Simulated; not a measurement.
**Geometry relaxation, with input and output: Si$_{3}$S$_{4}$ (part 1 of 2)**

- system: Si$_{3}$S$_{4}$
- method: RKS PBE-D4/def2-SVP

The geometry: GFN1-xTB start. Figures and captions count atoms from 1; the log counts them from 0 in places.

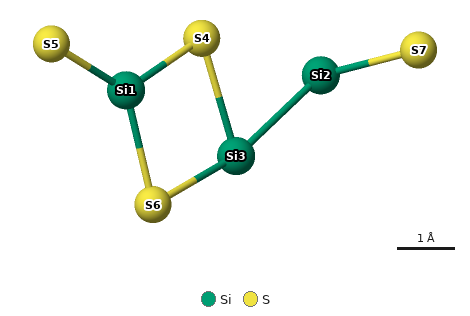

*The input geometry (ball-and-stick view, seen at a tilt; atoms are numbered from 1 in the order of the input).*

Bond lengths as drawn: Si–Si 2.42 Å and S–Si 1.95 to 2.21 Å.

Key numbers:

```tsv
quantity	value
outcome	converged
total energy	−66927.7163 eV
mean-field energy	−66927.1733 eV
dispersion energy	−0.5429 eV
HOMO	−5.99 eV
LUMO	−4.28 eV
largest force (length of the vector) at the end	0.006 eV/Å
dipole moment	3.79 D
hardware	4 threads of Arm Neoverse V2, 23 GiB of memory available, shared host
wall time	26 s (CPU time 96 s)
peak memory	0.19 GiB
```

The input:
```yaml
crystal:
  periodic: [false, false, false]
  atoms:
    - {symbol: Si, position_ang: [-1.672350, 0.528100, 0.737660]}
    - {symbol: Si, position_ang: [2.597280, -0.152020, -0.731100]}
    - {symbol: Si, position_ang: [0.258980, 0.065830, -1.314430]}
    - {symbol: S, position_ang: [0.441840, 0.460190, 0.847110]}
    - {symbol: S, position_ang: [-2.967500, 0.847500, 2.157900]}
    - {symbol: S, position_ang: [-1.948240, 0.206800, -1.322640]}
    - {symbol: S, position_ang: [3.289980, -1.956400, -0.374500]}
basis:
  gaussian: {orbitals: def2-SVP}
hamiltonian: {xc: pbe, dispersion: d4}
scf: {lower_state_search: "off"}
output: {orbitals: {seedname: orbitals}}
relax: {f_tol: 0.02, max_steps: 100}
```

Launched with:
```bash
dft run in.yaml --threads 4 --pin off --events-out ev --progress --plain --max-ram 4787MiB
```

What the program printed:
```
Functional definition: PBE
  name "PBE"
  cite "Perdew, Burke & Ernzerhof, Phys. Rev. Lett. 77, 3865 (1996) doi:10.1103/PhysRevLett.77.3865"
  parent pbe
  parameter kappa = 0.804
  parameter beta = 0.06672455060314922
  exchange = pbe_x(kappa = kappa, mu = beta*pi^2/3)
  correlation = pbe_c(beta = beta)
these checks for a lower state are left out or cut short: stability, starts, cluster_reference, orbital_swaps, neighbouring_geometries, increment
1408 factors; their error is unknown
mean field evaluation 1: about -66922.4546 eV, gradient 3.1e1 eV
mean field evaluation 2: about -66842.1598 eV, gradient 1.4e2 eV
mean field evaluation 4: about -66925.5640 eV, gradient 9.6e0 eV
mean field evaluation 8: about -66925.8965 eV, gradient 2.1e-1 eV
mean field evaluation 16: about -66925.7432 eV, gradient 2.9e-3 eV
mean field -66925.74318508 eV, -2459.4756981536 hartree, gradient 6.1e-6 eV, S^2 0.000000; 0 other end points of the search recorded, 0 dependent functions left out
the calculation of the forces begins
reference -66925.74321823 eV, -2459.4756993717 hartree; 53, 53 occupied and 73, 73 virtual orbitals, 1408 factors
relax step   1: F+E_penalty+E_count = -66926.28883276 eV  Δ(F+E_penalty+E_count) = +0.000e0 eV  max|allowed force component| = 1.491e0 eV/Å  Δτ_max = 0.0000 Å  (21 SCF iters, accepted)
these checks for a lower state are left out or cut short: stability, starts, cluster_reference, orbital_swaps, neighbouring_geometries, increment
1408 factors; their error is unknown
mean field -66926.00687439 eV, -2459.4853885571 hartree, gradient 1.1e-6 eV, S^2 0.000000; 0 other end points of the search recorded, 0 dependent functions left out
[... from here on the field's lines of each further geometry are left out, up to the last ...]
relax step   2: F+E_penalty+E_count = -66926.54232964 eV  Δ(F+E_penalty+E_count) = -2.535e-1 eV  max|allowed force component| = 7.995e-1 eV/Å  Δτ_max = 0.1766 Å  (22 SCF iters, accepted)
relax step   3: F+E_penalty+E_count = -66926.64133914 eV  Δ(F+E_penalty+E_count) = -9.901e-2 eV  max|allowed force component| = 2.433e-1 eV/Å  Δτ_max = 0.1938 Å  (21 SCF iters, accepted)
relax step   4: F+E_penalty+E_count = -66926.66327157 eV  Δ(F+E_penalty+E_count) = -2.193e-2 eV  max|allowed force component| = 3.779e-1 eV/Å  Δτ_max = 0.1999 Å  (27 SCF iters, accepted)
relax step   5: F+E_penalty+E_count = -66926.69002719 eV  Δ(F+E_penalty+E_count) = -2.676e-2 eV  max|allowed force component| = 4.199e-1 eV/Å  Δτ_max = 0.1422 Å  (27 SCF iters, accepted)
relax step   6: F+E_penalty+E_count = -66926.70660299 eV  Δ(F+E_penalty+E_count) = -1.658e-2 eV  max|allowed force component| = 1.434e-1 eV/Å  Δτ_max = 0.1570 Å  (20 SCF iters, accepted)
relax step   7: F+E_penalty+E_count = -66926.75420600 eV  Δ(F+E_penalty+E_count) = -4.760e-2 eV  max|allowed force component| = 3.365e-1 eV/Å  Δτ_max = 0.1959 Å  (27 SCF iters, accepted)
relax step   8: F+E_penalty+E_count = -66926.80592080 eV  Δ(F+E_penalty+E_count) = -5.171e-2 eV  max|allowed force component| = 3.027e-1 eV/Å  Δτ_max = 0.1973 Å  (27 SCF iters, accepted)
relax step   9: F+E_penalty+E_count = -66926.85731347 eV  Δ(F+E_penalty+E_count) = -5.139e-2 eV  max|allowed force component| = 4.187e-1 eV/Å  Δτ_max = 0.1959 Å  (20 SCF iters, accepted)
relax step  10: F+E_penalty+E_count = -66926.90745765 eV  Δ(F+E_penalty+E_count) = -5.014e-2 eV  max|allowed force component| = 4.523e-1 eV/Å  Δτ_max = 0.1951 Å  (21 SCF iters, accepted)
relax step  11: F+E_penalty+E_count = -66926.95749735 eV  Δ(F+E_penalty+E_count) = -5.004e-2 eV  max|allowed force component| = 3.632e-1 eV/Å  Δτ_max = 0.1936 Å  (21 SCF iters, accepted)
relax step  12: F+E_penalty+E_count = -66926.99678659 eV  Δ(F+E_penalty+E_count) = -3.929e-2 eV  max|allowed force component| = 4.049e-1 eV/Å  Δτ_max = 0.1950 Å  (28 SCF iters, accepted)
relax step  13: F+E_penalty+E_count = -66927.03972744 eV  Δ(F+E_penalty+E_count) = -4.294e-2 eV  max|allowed force component| = 4.648e-1 eV/Å  Δτ_max = 0.2000 Å  (28 SCF iters, accepted)
relax step  14: F+E_penalty+E_count = -66927.17213956 eV  Δ(F+E_penalty+E_count) = -1.324e-1 eV  max|allowed force component| = 7.741e-1 eV/Å  Δτ_max = 0.1951 Å  (26 SCF iters, accepted)
relax step  15: F+E_penalty+E_count = -66927.44462771 eV  Δ(F+E_penalty+E_count) = -2.725e-1 eV  max|allowed force component| = 7.126e-1 eV/Å  Δτ_max = 0.1950 Å  (26 SCF iters, accepted)
relax step  16: F+E_penalty+E_count = -66927.55637219 eV  Δ(F+E_penalty+E_count) = -1.117e-1 eV  max|allowed force component| = 8.739e-1 eV/Å  Δτ_max = 0.1947 Å  (27 SCF iters, accepted)
relax step  17: F+E_penalty+E_count = -66927.67177132 eV  Δ(F+E_penalty+E_count) = -1.154e-1 eV  max|allowed force component| = 2.296e-1 eV/Å  Δτ_max = 0.2000 Å  (25 SCF iters, accepted)
relax step  18: F+E_penalty+E_count = -66927.70357584 eV  Δ(F+E_penalty+E_count) = -3.180e-2 eV  max|allowed force component| = 2.485e-1 eV/Å  Δτ_max = 0.1998 Å  (26 SCF iters, accepted)
relax step  19: F+E_penalty+E_count = -66927.71342121 eV  Δ(F+E_penalty+E_count) = -9.845e-3 eV  max|allowed force component| = 1.754e-1 eV/Å  Δτ_max = 0.1174 Å  (19 SCF iters, accepted)
relax step  20: F+E_penalty+E_count = -66927.70958003 eV  Δ(F+E_penalty+E_count) = +3.841e-3 eV  max|allowed force component| = 2.260e-1 eV/Å  Δτ_max = 0.0876 Å  (19 SCF iters, rejected (line search))
relax step  21: F+E_penalty+E_count = -66927.71118886 eV  Δ(F+E_penalty+E_count) = +2.232e-3 eV  max|allowed force component| = 1.755e-1 eV/Å  Δτ_max = 0.0437 Å  (20 SCF iters, rejected (line search))
relax step  22: F+E_penalty+E_count = -66927.71605053 eV  Δ(F+E_penalty+E_count) = -2.629e-3 eV  max|allowed force component| = 1.791e-2 eV/Å  Δτ_max = 0.0187 Å  (21 SCF iters, accepted)
the calculation of the forces begins
reference -66927.17346809 eV, -2459.5282600848 hartree; 53, 53 occupied and 73, 73 virtual orbitals, 1408 factors
relax step  23: F+E_penalty+E_count = -66927.71619100 eV  Δ(F+E_penalty+E_count) = -1.405e-4 eV  max|allowed force component| = 2.604e-2 eV/Å  Δτ_max = 0.0260 Å  (21 SCF iters, accepted)
these checks for a lower state are left out or cut short: stability, starts, cluster_reference, orbital_swaps, neighbouring_geometries, increment
1408 factors; their error is unknown
mean field evaluation 192: about -66927.1733 eV, gradient 8.0e-2 eV
mean field -66927.17331620 eV, -2459.5282545030 hartree, gradient 2.9e-6 eV, S^2 0.000000; 0 other end points of the search recorded, 0 dependent functions left out
the calculation of the forces begins
reference -66927.17334933 eV, -2459.5282557203 hartree; 53, 53 occupied and 73, 73 virtual orbitals, 1408 factors
relax step  24: F+E_penalty+E_count = -66927.71624624 eV  Δ(F+E_penalty+E_count) = -5.524e-5 eV  max|allowed force component| = 6.085e-3 eV/Å  Δτ_max = 0.0051 Å  (21 SCF iters, accepted)
```

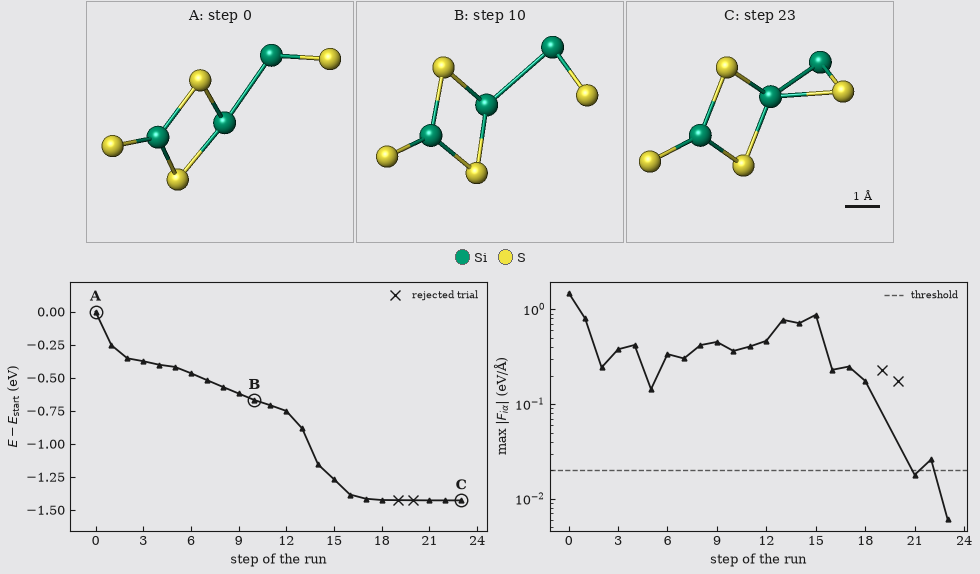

*Frames of the relaxation (ball-and-stick view, seen at a tilt) above the curves, on which the letters mark them (the first geometry is step 0 here and step 1 in the log).*

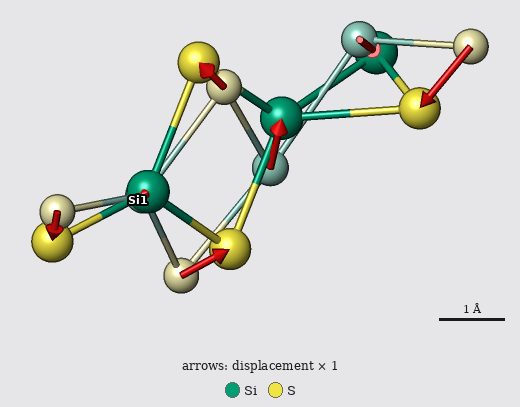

*Start (faint) and end (solid) with the displacements as red arrows, at true length (ball-and-stick view, seen at a tilt). The two geometries are laid on each other by the best rigid fit.*

The energy falls by 1.427 eV in 23 geometry steps. Largest force component: 1.5 eV/Å at the start, 0.0061 eV/Å at the end. The line search rejected the trial steps at points 19, 20 (counted from 0) and went back. S7 moves most after the best rigid fit: 1.24 Å. By element the largest moves are S 1.24 Å, Si 1.04 Å. Among the contacts that change: Si3–S7 3.763 → 2.180 Å, Si2–S7 1.965 → 2.195 Å, Si2–Si3 2.420 → 2.328 Å, Si1–S6 2.103 → 2.147 Å. New bonds form: Si3–S7 (3.76 → 2.18 Å). Among the angles that change: Si3–Si2–S7 117.8° → 57.5°, Si2–Si3–S4 72.5° → 130.7°, Si2–Si3–S6 166.2° → 130.7°. (Atoms are counted from 1 in the order of the input.)

```
Total energy: -66927.71627937 eV, -2459.5482080312 hartree
Atom 0 at    -1.647870     0.451516     0.744141 Å, force     0.002984    -0.001942    -0.002508 eV/Å
Atom 1 at     2.820096    -0.063126    -1.731336 Å, force    -0.003636    -0.001939     0.003590 eV/Å
Atom 2 at     0.829989     0.006290    -0.525691 Å, force     0.006085    -0.002189     0.000193 eV/Å
Atom 3 at     0.336361     1.005937     1.347878 Å, force    -0.000233    -0.000706    -0.001837 eV/Å
Atom 4 at    -3.374480     0.819488     1.591483 Å, force    -0.002182     0.000592     0.000735 eV/Å
Atom 5 at    -1.195615    -0.568072    -1.090491 Å, force    -0.001851     0.001432     0.002039 eV/Å
Atom 6 at     2.231509    -1.652032    -0.335984 Å, force    -0.001167     0.004751    -0.002213 eV/Å
Dipole moment:     0.675591    -0.026209    -0.407583 e Å
Checks for a lower state left out: stability, starts, cluster_reference, orbital_swaps, neighbouring_geometries, increment
```

Trajectory as extended XYZ (Å, eV, eV/Å), 24 frames, from step=1 to step=24:
```
7
Properties=species:S:1:pos:R:3:forces:R:3 step=1 energy=-66926.28883
Si   -1.6724    0.5281    0.7377   -0.4775   0.0150   0.1946
Si    2.5973   -0.1520   -0.7311    1.4913   0.4478  -0.0055
Si    0.2590    0.0658   -1.3144   -0.5005  -0.1331  -0.2784
S     0.4418    0.4602    0.8471    0.3571   0.1881   0.3517
S    -2.9675    0.8475    2.1579   -0.2109   0.0516   0.2270
S    -1.9482    0.2068   -1.3226   -0.6819  -0.0247  -0.4765
S     3.2900   -1.9564   -0.3745    0.0224  -0.5448  -0.0128
7
Properties=species:S:1:pos:R:3:forces:R:3 step=2 energy=-66926.54233
Si   -1.7361    0.5402    0.7556   -0.1349   0.0718   0.0709
Si    2.7704   -0.1251   -0.7527    0.7995  -0.3751   0.0458
Si    0.2595    0.0309   -1.2769   -0.3551   0.0201   0.0762
S     0.4121    0.4933    0.8818   -0.0741   0.0544   0.0617
S    -3.0491    0.8857    2.1702    0.0524  -0.0334  -0.0621
S    -1.9852    0.1910   -1.3263   -0.1089  -0.0615  -0.0801
S     3.3284   -2.0161   -0.4517   -0.1788   0.3239  -0.1124
7
Properties=species:S:1:pos:R:3:forces:R:3 step=3 energy=-66926.64134
Si   -1.7886    0.5777    0.7565    0.0987  -0.0376  -0.0376
Si    2.9573   -0.1304   -0.8038    0.2125  -0.1534  -0.0076
Si    0.2510    0.0215   -1.1951   -0.2074   0.0706   0.0368
S     0.3655    0.5353    0.9507   -0.2433   0.0057  -0.1263
S    -3.1183    0.9055    2.1531   -0.0470   0.0190   0.0118
S    -2.0102    0.1464   -1.3223    0.2238  -0.0127   0.1566
S     3.3432   -2.0559   -0.5390   -0.0374   0.1083  -0.0337
7
Properties=species:S:1:pos:R:3:forces:R:3 step=4 energy=-66926.66327
Si   -1.8237    0.5333    0.8142   -0.1698   0.2893   0.1122
Si    3.0982   -0.2061   -0.8766    0.0269   0.1690   0.0220
Si    0.2579    0.1358   -1.0984    0.3779   0.0610  -0.1832
S     0.3066    0.7135    1.0193   -0.0376  -0.0570   0.1502
S    -3.2686    0.9343    2.0825    0.1654  -0.1161  -0.0875
S    -1.9324    0.0382   -1.2606   -0.3273  -0.1770  -0.0120
S     3.3619   -2.1491   -0.6804   -0.0356  -0.1692  -0.0016
7
Properties=species:S:1:pos:R:3:forces:R:3 step=5 energy=-66926.69003
Si   -1.8424    0.5687    0.8159   -0.0542  -0.1179  -0.0595
Si    3.2294   -0.2229   -0.8245   -0.1085  -0.4161   0.0267
Si    0.2587    0.2729   -1.1289    0.1739  -0.0090  -0.1137
S     0.2806    0.7779    1.0120    0.0447   0.1125   0.1397
S    -3.2905    0.9072    2.0894    0.0430   0.0101  -0.0109
S    -1.9291   -0.0936   -1.2214   -0.0388   0.0005   0.0428
S     3.2933   -2.2102   -0.7425   -0.0602   0.4199  -0.0252
```
